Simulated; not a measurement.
# N2H+ (triplet): trial inputs and their diagnosis

2 inputs are run for N2H+ (triplet) as typed; the log has to tell whether the result can be used and what must change.

Computed with an electronic-structure code, Gaussian basis. Level: the settings change from run to run.

13 further runs of the same task are left out: 1 for a mislabelled method, 4 that didn't finish, 8 set aside as unsound or not needed.

### 1 What is computed

The geometry is a PBE0/def2-TZVP stationary point (not a proven minimum) of the parent state, kept for this charge and spin.

3 atoms, charge 1, spin multiplicity 3.

Atoms are counted from 1 here; the program's logs count them from 0.

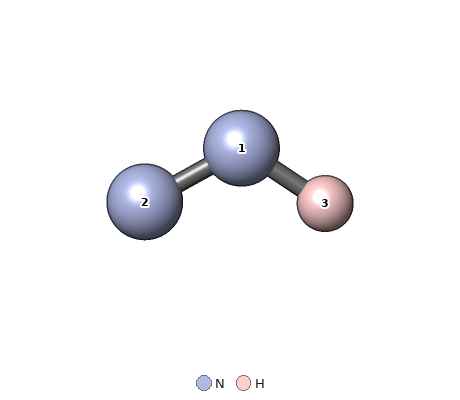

The structure; nitrogen light blue, hydrogen pink; atoms are numbered from 1 in the order of the file.

### 2 Try 1

The input, in.yaml:

```yaml
crystal:
  periodic: [false, false, false]
  atoms:
    - {symbol: N, position_ang: [0.000000, -0.129220, 0.530635]}
    - {symbol: N, position_ang: [0.000000, 0.078417, -0.615382]}
    - {symbol: H, position_ang: [0.000000, 0.705987, 1.177680]}
basis:
  gaussian: {orbitals: cc-pVDZ}
total_charge: 1
magnetization: {spin_polarized: false, initial_magnetization: 2}
correlation: {method: sc_nevpt2, electrons: outside_noble_gas, active_space: {window: {electrons: 4, orbitals: 4}, states: [{multiplicity: 3, irrep: T2g, weights: [1]}]}}
scf: {lower_state_search: full}
```

Run with:

```sh
> dft run in.yaml --threads 1 --pin off --events-out ev --progress --plain --max-ram 2393MiB
```

What it wrote:

```text
Functional definition: HF
  name "HF"
  cite "Fock, Z. Phys. 61, 126 (1930) doi:10.1007/BF01340294"
  parent pbe
  exchange = exact_x
  correlation = 0
the irreps are read with x along [0.000, 1.000, 0.000], y along [0.000, 0.000, 1.000] and z along [1.000, 0.000, 0.000] of the geometry given
599 factors; integrals over basis functions are off by at most 1.4e-7 eV
mean field evaluation 1: about -2963.3467 eV, gradient 1.6e1 eV
mean field evaluation 2: about -2963.3493 eV, gradient 1.6e1 eV
mean field evaluation 4: about -2964.5205 eV, gradient 3.4e0 eV
mean field evaluation 8: about -2965.0442 eV, gradient 9.5e-1 eV
mean field evaluation 16: about -2965.0660 eV, gradient 4.1e-6 eV
mean field evaluation 32: about -2960.7073 eV, gradient 1.1e1 eV
mean field evaluation 64: about -2962.5019 eV, gradient 2.0e-1 eV
mean field evaluation 96: about -2965.0658 eV, gradient 2.3e-1 eV
mean field evaluation 128: about -2962.0684 eV, gradient 2.6e0 eV
mean field evaluation 160: about -2964.9014 eV, gradient 2.2e0 eV
mean field evaluation 192: about -2964.2680 eV, gradient 3.1e-3 eV
mean field evaluation 224: about -2957.3230 eV, gradient 4.6e1 eV
mean field -2965.06596899 eV, -108.9641645665 hartree, gradient 4.1e-6 eV, S^2 2.000000; 17 other end points of the search recorded, 0 dependent functions left out
reference -2965.06596899 eV, -108.9641645665 hartree; 8, 6 occupied and 25, 27 virtual orbitals, 599 factors
Error: the irrep T2g is not accepted for these orbitals, which take A', A'', or 1 to 2
```

Run time: 0.87 s. Hardware: 1 thread of Arm Neoverse V1, shared host.

Diagnosis: The run stopped with an error. The symmetry label isn't in the molecule's group. Fix: name an irrep that the log lists.

### 3 Try 2

The input, in.yaml:

```yaml
crystal:
  periodic: [false, false, false]
  atoms:
    - {symbol: N, position_ang: [0.000000, -0.129220, 0.530635]}
    - {symbol: N, position_ang: [0.000000, 0.078417, -0.615382]}
    - {symbol: H, position_ang: [0.000000, 0.705987, 1.177680]}
basis:
  gaussian: {orbitals: aug-cc-pVTZ}
total_charge: 1
magnetization: {spin_polarized: false, initial_magnetization: 2}
correlation: {method: fci, electrons: all, diis_vectors: 1}
```

The command is unchanged.

What it wrote:

```text
Error: "diis_vectors" apply only to coupled cluster; leave them out
```

Wall time 0.03 s (1 thread of Arm Neoverse V1, shared host).

Diagnosis: The run was refused. It says: «"diis_vectors" apply only to coupled cluster».

### 4 How the runs ended

| try | level | ended | cause | time |
| --- | --- | --- | --- | --- |
| 1 | NEVPT2(4,4)/cc-pVDZ | stopped by an error | the symmetry label isn't in the molecule's group | 0.87 s |
| 2 | FCI/aug-cc-pVTZ | refused | "diis_vectors" apply only to coupled cluster | 0.03 s |

1 stopped by an error, 1 refused.
